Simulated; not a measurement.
# Density of states of InPt₃

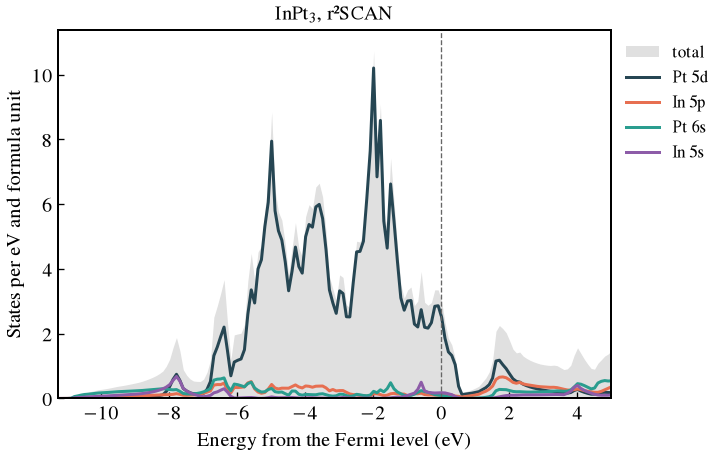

InPt₃ in the cubic space group Pm3̄m; a = 3.988 Å. An r²SCAN calculation by the program (a plane-wave cutoff of 500 eV and 8 × 8 × 8 k-points); the density of states was taken on 12 × 12 × 12 k-points. Zero is the Fermi level.

At the Fermi level the density of states is 3.1 states per eV and formula unit, mostly Pt 5d (83 %). In the bands from −10.7 to −0.1 eV the Pt 5d states hold 9.0 electrons per atom, on average at −3.3 eV. The highest peak of filled states in the plot, at about −2.0 eV, is nearly all Pt 5d (95 %).

Spin–orbit coupling is left out; with Pt and In it would split and shift some states.

Cost of the run (SCF, states at listed k-points, bands and DOS, r2SCAN, InPt3, 4 atoms, k-mesh 8×8×8, cutoff 500 eV, dense mesh 12×12×12): 6.3 s of wall time on 4 threads of Intel Xeon 6975P-C (Granite Rapids), shared host.
